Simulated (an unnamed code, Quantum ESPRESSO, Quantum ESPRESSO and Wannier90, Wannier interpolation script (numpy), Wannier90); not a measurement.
**Fe: intrinsic Hall effects**

How large a transverse current does the Berry curvature of Fe drive, and how does it follow the filling?

Calculated with Quantum ESPRESSO and Wannier90; PBEsol, plane waves, spinors with spin–orbit coupling; Wannier interpolation.

**What experiment says.** Anomalous Hall conductivity: 1032 S/cm (counted along the magnetisation); bulk iron, as quoted in X. Wang, D. Vanderbilt, J. R. Yates and I. Souza, arXiv:0708.0858 (2007), Table II.

### 1. The structure

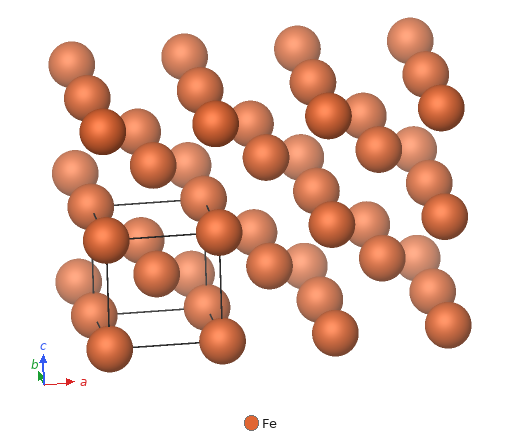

The cell as given, slightly off an axis (iron orange). 3×2×2 cells are drawn. This picture shows the conventional cell, with its axes. Some periodic images of atoms are drawn too.

Structure file:

```cif
data_structure
_symmetry_space_group_name_H-M 'Im-3m'
_symmetry_Int_Tables_number 229
_cell_length_a 2.8403
_cell_length_b 2.8403
_cell_length_c 2.8403
_cell_angle_alpha 90.000
_cell_angle_beta 90.000
_cell_angle_gamma 90.000
_cell_volume 22.91
loop_
_atom_site_label
_atom_site_type_symbol
_atom_site_symmetry_multiplicity
_atom_site_Wyckoff_symbol
_atom_site_fract_x
_atom_site_fract_y
_atom_site_fract_z
_atom_site_occupancy
Fe1 Fe 2 a 0.00000 0.00000 0.00000 1
```

The cell is taken from the Crystallography Open Database. 

### 2. SCF on spinors

Without spin–orbit coupling the anomalous Hall conductivity of a collinear magnet vanishes, so the run uses two-component states. It also sets the energy scale for the windows of the Wannier step. With the coupling on, the direction of the moments lowers the symmetry and decides which components may be finite.

Starting order: parallel moments, majority spin along (0.00, 0.00, 1.00).

scf.in reads:

```
&control
  calculation = 'scf', prefix = 'w', outdir = './tmp', pseudo_dir = './pseudo'
/
&system
  ibrav = 0, nat = 1, ntyp = 1
  ecutwfc = 77
  occupations = 'smearing', smearing = 'fd', degauss = 0.003675
  nbnd = 29
  noncolin = .true., lspinorb = .true.
  starting_magnetization(1) = 0.262, angle1(1) = 0.0000, angle2(1) = 0.0000
/
&electrons
  conv_thr = 1e-09, mixing_beta = 0.4, mixing_mode = 'plain', electron_maxstep = 100
/
CELL_PARAMETERS angstrom
 -1.42016333 1.42016333 1.42016333
 1.42016333 -1.42016333 1.42016333
 1.42016333 1.42016333 -1.42016333
ATOMIC_SPECIES
 Fe 1.0 Fe.upf
ATOMIC_POSITIONS crystal
 Fe 0.00000000 0.00000000 0.00000000
K_POINTS automatic
 10 10 10 0 0 0
```

The run is started by

```console
> OMP_NUM_THREADS=1 mpirun -n 4 pw.x -nk 4 -in scf.in > scf.out
```

The log of the run:

```text
[excerpt: banner, timings and solver notes left out]
Program PWSCF v.7.5 starts
     bravais-lattice index     =            0
     lattice parameter (alat)  =       4.6483  a.u.
     unit-cell volume          =      77.3164 (a.u.)^3
     number of atoms/cell      =            1
     number of atomic types    =            1
     number of electrons       =        16.00
     number of Kohn-Sham states=           29
     kinetic-energy cutoff     =      77.0000  Ry
     charge density cutoff     =     308.0000  Ry
     scf convergence threshold =      1.0E-09
     mixing beta               =       0.4000
     number of iterations used =            8  plain     mixing
     Exchange-correlation= PBESOL
                           (   1   4  10   8   0   0   0)
     Noncollinear calculation with spin-orbit
     celldm(1)=   4.648339  celldm(2)=   0.000000  celldm(3)=   0.000000
     celldm(4)=   0.000000  celldm(5)=   0.000000  celldm(6)=   0.000000
     crystal axes: (cart. coord. in units of alat)
               a(1) = (  -0.577350   0.577350   0.577350 )
               a(2) = (   0.577350  -0.577350   0.577350 )
               a(3) = (   0.577350   0.577350  -0.577350 )
     reciprocal axes: (cart. coord. in units 2 pi/alat)
               b(1) = ( -0.000000  0.866025  0.866025 )
               b(2) = (  0.866025 -0.000000  0.866025 )
               b(3) = (  0.866025  0.866025  0.000000 )
     PseudoPot. # 1 for Fe read from file:
     ./pseudo/Fe.upf
     Pseudo is Norm-conserving + core correction, Zval = 16.0
     Generated using ONCVPSP code by D. R. Hamann
     atomic species   valence    mass     pseudopotential
     Fe               16.00     1.00000     Fe( 1.00)
     16 Sym. Ops., with inversion, found
   Cartesian axes
     site n.     atom                  positions (alat units)
         1        Fe     tau(   1) = (   0.0000000   0.0000000   0.0000000  )
     number of k points=   102  Fermi-Dirac smearing, width (Ry)=  0.0037
     Number of k-points >= 100: set verbosity='high' to print them.
     Dense  grid:     7011 G-vectors     FFT dimensions: (  25,  25,  25)
     Estimated max dynamical RAM per process >      40.72 MB
     Estimated total dynamical RAM >     142.35 MB
     Generating pointlists ...
     new r_m :   0.4125 (alat units)  1.9174 (a.u.) for type    1
     Initial potential from superposition of free atoms
     starting charge      15.9996, renormalised to      16.0000
 ==============================================================================
[... cut ...]
     iteration # 11     ecut=    77.00 Ry     beta= 0.40
     total energy              =    -250.39860008 Ry
     estimated scf accuracy    <       0.00000002 Ry
     total magnetization       =     0.00    -0.00     2.15 Bohr mag/cell
     absolute magnetization    =     2.28 Bohr mag/cell
     iteration # 12     ecut=    77.00 Ry     beta= 0.40
     total energy              =    -250.39860013 Ry
     estimated scf accuracy    <       0.00000013 Ry
     total magnetization       =    -0.00    -0.00     2.15 Bohr mag/cell
     absolute magnetization    =     2.28 Bohr mag/cell
     iteration # 13     ecut=    77.00 Ry     beta= 0.40
 ==============================================================================
     atom number    1 relative position :    0.0000   0.0000   0.0000
     charge :    14.390264  (integrated on a sphere of radius 0.412)
     magnetization :          0.000000    0.000000    2.206520
     magnetization/charge:    0.000000    0.000000    0.153334
     polar coord.: r, theta, phi [deg] :     2.206520    0.000000  360.000000
 ==============================================================================
     End of self-consistent calculation
     Number of k-points >= 100: set verbosity='high' to print the bands.
     the Fermi energy is    18.1986 ev
!    total energy              =    -250.39860019 Ry
     estimated scf accuracy    <          3.6E-10 Ry
     smearing contrib. (-TS)   =      -0.00056488 Ry
     internal energy E=F+TS    =    -250.39803531 Ry
     The total energy is F=E-TS. E is the sum of the following terms:
     one-electron contribution =    -102.87817134 Ry
     hartree contribution      =      61.25644399 Ry
     xc contribution           =     -35.20308660 Ry
     ewald contribution        =    -173.57322136 Ry
     total magnetization       =     0.00     0.00     2.15 Bohr mag/cell
     absolute magnetization    =     2.28 Bohr mag/cell
     convergence has been achieved in  13 iterations
     XML data file, charge density, pseudopotentials, collected wavefunctions
     Called by init_run:
     Called by electrons:
     Called by c_bands:
     Called by *egterg:
     Called by h_psi:
                                        0.00s GPU  (    1264 calls)
     General routines
     Parallel routines
=------------------------------------------------------------------------------=
   JOB DONE.
=------------------------------------------------------------------------------=
=------------------------------------------------------------------------------=
   JOB DONE.
=------------------------------------------------------------------------------=
```

Wall time 40 s (4 MPI ranks of Arm Neoverse N1, shared host).

Read from the output:

```
Fermi energy           : 18.20 eV
magnetization          : 0, 0, 2.15 μB
absolute magnetization : 2.28 μB
```

Spin moment in the sphere by atom:

```tsv
atom	x (μB)	y (μB)	z (μB)	size
Fe1	0.00	0.00	2.21	2.21
```

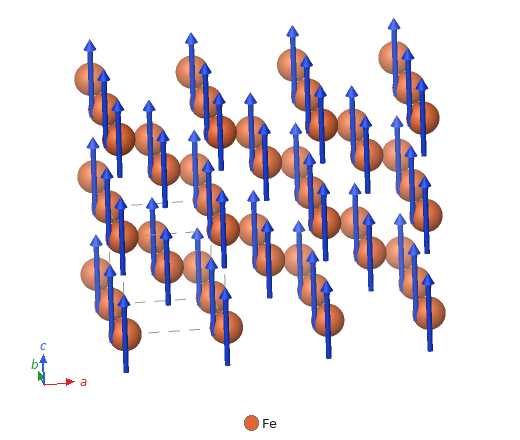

Spin moment in the sphere as arrows, the longest 2.21 μB. 3×2×2 conventional cells are drawn. Some periodic images of atoms are drawn too.

The run ends ferromagnetic, in the typed pattern.

### 3. Reference path

A path that lies mostly off the mesh serves as the test of the interpolation.

bands.in reads:

```
&control
  calculation = 'bands', prefix = 'w', outdir = './tmp', pseudo_dir = './pseudo', verbosity = 'low'
/
&system
  ibrav = 0, nat = 1, ntyp = 1
  ecutwfc = 77
  occupations = 'smearing', smearing = 'fd', degauss = 0.003675
  nbnd = 29
  noncolin = .true., lspinorb = .true.
  starting_magnetization(1) = 0.262, angle1(1) = 0.0000, angle2(1) = 0.0000
/
&electrons
  conv_thr = 1e-09, mixing_beta = 0.4, mixing_mode = 'plain', electron_maxstep = 100, diago_full_acc = .true.
/
CELL_PARAMETERS angstrom
 -1.42016333 1.42016333 1.42016333
 1.42016333 -1.42016333 1.42016333
 1.42016333 1.42016333 -1.42016333
ATOMIC_SPECIES
 Fe 1.0 Fe.upf
ATOMIC_POSITIONS crystal
 Fe 0.00000000 0.00000000 0.00000000
K_POINTS crystal_b
6
 0.00000000 0.00000000 0.00000000 10
 0.50000000 -0.50000000 0.50000000 10
 0.00000000 -0.00000000 0.50000000 10
 0.00000000 0.00000000 0.00000000 10
 0.25000000 0.25000000 0.25000000 10
 0.50000000 -0.50000000 0.50000000 10
```

The run is started by

```console
> OMP_NUM_THREADS=1 mpirun -n 4 pw.x -nk 4 -in bands.in > bands.out
```

The log of the run:

```text
[excerpt: banner, timings and solver notes left out]
[banner, memory and clock lines left out]
     bravais-lattice index     =            0
     lattice parameter (alat)  =       4.6483  a.u.
     unit-cell volume          =      77.3164 (a.u.)^3
     number of atoms/cell      =            1
     number of atomic types    =            1
     number of electrons       =        16.00
     number of Kohn-Sham states=           29
     kinetic-energy cutoff     =      77.0000  Ry
     charge density cutoff     =     308.0000  Ry
     Exchange-correlation= PBESOL
[...]
20.5439  20.5814  27.5751  27.6638  27.8741  28.0277  28.0746  28.2525
    34.1779  34.1842  35.2348  35.2396  39.2173
          k = 0.0000 0.8660 0.0000 (   856 PWs)   bands (ev):
   -69.3691 -66.9467 -36.4783 -36.0399 -35.2974 -33.5823 -33.1429 -32.7970
    13.3467  13.3470  15.2040  15.2046  18.2708  18.3056  18.3407  20.5783
    20.6147  20.6497  27.7959  27.8580  28.0160  28.1564  28.2179  28.2648
    33.7068  33.7072  34.8649  34.8651  38.7452
     XML data file, pseudopotentials, collected wavefunctions
                                        0.00s GPU  (     549 calls)
                                        0.00s GPU  (     549 calls)
```

It took 12 s on 4 MPI ranks.

### 4. Non-self-consistent run

This interface needs every point of a uniform mesh, without symmetry, and many empty states for the outer window.

nscf.in reads:

```
&control
  calculation = 'nscf', prefix = 'w', outdir = './tmp', pseudo_dir = './pseudo', verbosity = 'low'
/
&system
  ibrav = 0, nat = 1, ntyp = 1
  ecutwfc = 77
  occupations = 'smearing', smearing = 'fd', degauss = 0.003675
  nbnd = 46
  noncolin = .true., lspinorb = .true.
  starting_magnetization(1) = 0.262, angle1(1) = 0.0000, angle2(1) = 0.0000
  nosym = .true., noinv = .true.
/
&electrons
  conv_thr = 1e-09, mixing_beta = 0.4, mixing_mode = 'plain', electron_maxstep = 100, diago_full_acc = .true.
/
CELL_PARAMETERS angstrom
 -1.42016333 1.42016333 1.42016333
 1.42016333 -1.42016333 1.42016333
 1.42016333 1.42016333 -1.42016333
ATOMIC_SPECIES
 Fe 1.0 Fe.upf
ATOMIC_POSITIONS crystal
 Fe 0.00000000 0.00000000 0.00000000
K_POINTS crystal
343
 0.0000000000 0.0000000000 0.0000000000 0.00291545
 0.0000000000 0.0000000000 0.1428571429 0.00291545
 0.0000000000 0.0000000000 0.2857142857 0.00291545
 ... (the rest of the uniform mesh)
```

The run is started by

```console
> OMP_NUM_THREADS=1 mpirun -n 4 pw.x -nk 4 -in nscf.in > nscf.out
```

The log of the run:

```text
[excerpt: banner, timings and solver notes left out]
[banner, memory and clock lines left out]
     bravais-lattice index     =            0
     lattice parameter (alat)  =       4.6483  a.u.
     unit-cell volume          =      77.3164 (a.u.)^3
     number of atoms/cell      =            1
     number of atomic types    =            1
     number of electrons       =        16.00
     number of Kohn-Sham states=           46
     kinetic-energy cutoff     =      77.0000  Ry
     charge density cutoff     =     308.0000  Ry
[...]
new r_m :   0.4125 (alat units)  1.9174 (a.u.) for type    1
     The potential is recalculated from file :
     ./tmp/w.save/charge-density
     Starting wfcs are   20 randomized atomic wfcs +   26 random wfcs
     Band Structure Calculation
     End of band structure calculation
     Number of k-points >= 100: set verbosity='high' to print the bands.
     the Fermi energy is    18.2576 ev
     (compare with:    18.1986 eV, computed in scf)
     XML data file, pseudopotentials, collected wavefunctions
                                        0.00s GPU  (    2561 calls)
                                        0.00s GPU  (    2561 calls)
```

Wall time 2 min (4 MPI ranks); 7.8 min of CPU time.

### 5. The interface to Wannier90

Overlaps between neighbouring points give spreads and the position operator; the spin matrices serve the spin current.

pw2wan.in reads:

```
&inputpp
  outdir = './tmp', prefix = 'w', seedname = 'w'
  write_mmn = .true., write_amn = .true., write_spn = .true., spn_formatted = .true., write_uHu = .true.
/
```

The run is started by

```console
> OMP_NUM_THREADS=1 mpirun -n 4 pw2wannier90.x -in pw2wan.in > pw2wannier90.out
```

The log of the run:

```text
[excerpt: banner, timings and solver notes left out]
[banner, memory and clock lines left out]
     Reading nscf_save data
     ./tmp/w.save/
     IMPORTANT: XC functional enforced from input :
     Exchange-correlation= PBESOL
                           (   1   4  10   8   0   0   0)
     Any further DFT definition will be discarded
     Please, verify this is what you really want
     Reading collected, re-writing distributed wavefunctions
      Spin CASE ( non-collinear )
  Wannier mode is: standalone
  -----------------
  *** Reading nnkp
  -----------------
[...]
0.000000    0.000000    0.000000  0  1  1    1.000000
    0.000000    0.000000    0.000000  1  1  1    1.000000
[... cut ...]
  MMN calculated
  ------------------
  *** Compute  Spin
  ------------------
  Number of local k points =      343
     341     342     343
  SPIN calculated
  ----------------
  *** Compute Orb
  ----------------
  *** Compute  uHu
  Number of local k points =      343
     341     342     343
  uHu calculated
  *** SHC terms are not computed
  ----------------
  *** Write bands
  ----------------
  *** Plot info is not printed
  *** Parity info is not printed
  ------------
  *** Stop pp
  ------------
     Internal routines:
     Internal routines:
```

It took 2.2 min on 4 MPI ranks.

### 6. Wannier90

The subspace is chosen for smoothness across the zone with the frozen states kept; with no localisation steps the functions are the projections of the trial orbitals on that subspace.

w.win reads:

```
num_wann = 18
num_bands = 38
exclude_bands = 1-8
dis_win_max = 69.79
dis_froz_max = 21.2
dis_num_iter = 100
dis_conv_tol = 1e-7
dis_mix_ratio = 0.8
num_iter = 0
conv_tol = 1e-6
conv_window = 4
num_print_cycles = 50
guiding_centres = true
spinors = true
spn_formatted = true
write_u_matrices = true
begin projections
f=0.000000,0.000000,0.000000:s;p;d
end projections
begin unit_cell_cart
ang
 -1.42016333 1.42016333 1.42016333
 1.42016333 -1.42016333 1.42016333
 1.42016333 1.42016333 -1.42016333
end unit_cell_cart
begin atoms_frac
Fe 0.00000000 0.00000000 0.00000000
end atoms_frac
mp_grid = 7 7 7
begin kpoints
 0.0000000000 0.0000000000 0.0000000000
 0.0000000000 0.0000000000 0.1428571429
 0.0000000000 0.0000000000 0.2857142857
 ... (the rest of the uniform mesh)
end kpoints
```

The run is started by

```console
> OMP_NUM_THREADS=1 mpirun -n 4 wannier90.x w > wannier90.out
```

The log of the run:

```text
[excerpt: banners, tables of k-points and intermediate centres left out]
                                    SYSTEM
                                    ------
                              Lattice Vectors (Ang)
                    a_1    -1.420163   1.420163   1.420163
                    a_2     1.420163  -1.420163   1.420163
                    a_3     1.420163   1.420163  -1.420163
                   Unit Cell Volume:      11.45710  (Ang^3)
                        Reciprocal-Space Vectors (Ang^-1)
                    b_1     0.000000   2.212135   2.212135
                    b_2     2.212135   0.000000   2.212135
                    b_3     2.212135   2.212135   0.000000
 *----------------------------------------------------------------------------*
 |   Site       Fractional Coordinate          Cartesian Coordinate (Ang)     |
 +----------------------------------------------------------------------------+
 | fe   1   0.00000   0.00000   0.00000   |    0.00000   0.00000   0.00000    |
 *----------------------------------------------------------------------------*
                                ------------
                                K-POINT GRID
                                ------------
             Grid size =  7 x  7 x  7      Total points =  343
 *---------------------------------- MAIN ------------------------------------*
 |  Number of Wannier Functions               :                18             |
 |  Number of Objective Wannier Functions     :                18             |
 |  Number of input Bloch states              :                38             |
 |  Output verbosity (1=low, 5=high)          :                 1             |
[... cut ...]
 |  Iter     Omega_I(i-1)      Omega_I(i)      Delta (frac.)    Time   |<-- DIS
 +---------------------------------------------------------------------+<-- DIS
[... further iterations ...]
             <<<      Delta < 1.000E-07  over  3 iterations     >>>
             <<< Disentanglement convergence criteria satisfied >>>
        Final Omega_I     9.90863939 (Ang^2)
 +----------------------------------------------------------------------------+
 Writing checkpoint file w.chk... done
 *------------------------------- WANNIERISE ---------------------------------*
[... further iterations ...]
 | Iter  Delta Spread     RMS Gradient      Spread (Ang^2)  |<-- CONV
 +--------------------------------------------------------------------+<-- CONV
 Initial State
      0     0.181E+02     0.0000000000       18.0796021279  <-- CONV
 Final State
  WF centre and spread    1  (  0.000000,  0.000000,  0.000000 )     1.60539930
  WF centre and spread    2  (  0.000000, -0.000000, -0.000000 )     1.63440045
  WF centre and spread    3  (  0.000000, -0.000000,  0.000000 )     1.56061946
  WF centre and spread    4  ( -0.000000, -0.000000,  0.000000 )     1.58560746
  WF centre and spread    5  ( -0.000000, -0.000000,  0.000000 )     1.56062555
  WF centre and spread    6  (  0.000000, -0.000000, -0.000000 )     1.58561645
  WF centre and spread    7  (  0.000000,  0.000000,  0.000000 )     1.56062555
  WF centre and spread    8  ( -0.000000,  0.000000,  0.000000 )     1.58561645
  WF centre and spread    9  ( -0.000000,  0.000000,  0.000000 )     0.51804175
  WF centre and spread   10  (  0.000000,  0.000000,  0.000000 )     0.57351889
  WF centre and spread   11  (  0.000000, -0.000000,  0.000000 )     0.52323975
  WF centre and spread   12  ( -0.000000,  0.000000, -0.000000 )     0.54941106
  WF centre and spread   13  ( -0.000000, -0.000000, -0.000000 )     0.52323975
  WF centre and spread   14  (  0.000000, -0.000000,  0.000000 )     0.54941106
  WF centre and spread   15  ( -0.000000,  0.000000,  0.000000 )     0.51804908
  WF centre and spread   16  (  0.000000,  0.000000,  0.000000 )     0.57352179
  WF centre and spread   17  (  0.000000,  0.000000, -0.000000 )     0.52324494
  WF centre and spread   18  (  0.000000, -0.000000, -0.000000 )     0.54941338
  Sum of centres and spreads (  0.000000,  0.000000,  0.000000 )    18.07960213
         Spreads (Ang^2)       Omega I      =     9.908639387
        ================       Omega D      =     0.000009722
                               Omega OD     =     8.170953019
    Final Spread (Ang^2)       Omega Total  =    18.079602128
 Writing checkpoint file w.chk... done
 *---------------------------------------------------------------------------*
 |                               PLOTTING                                    |
 *---------------------------------------------------------------------------*
 All done: wannier90 exiting
```

Hardware: 4 MPI ranks.

Read from the output:

```yaml
gauge_invariant_spread: 9.909 Å²
diagonal_spread: 9.72e-6 Å²
off_diagonal_spread: 8.171 Å²
total_spread: 18.08 Å²
```

(Continued in part 2 of 3.)

[Logs and program files are shortened in this print: banners, set-up blocks, solver, clock and traceback lines can be left out without a mark of their own.]

[Logs are printed without paths, hosts, clocks, repeated set-up lines and the standing remarks that a program may print on its own settings, such as how far it seeks lower states.]

[Hosts, paths, dates, database ids (printed as entryN), source tags and the programs' standing remarks are cut or masked in the printed files.]

[Where a cell is said to come from a database of computed structures, the database is the Materials Project.]

[Lattice constants of own cells that a recipe calls measured were typed without a cited source.]
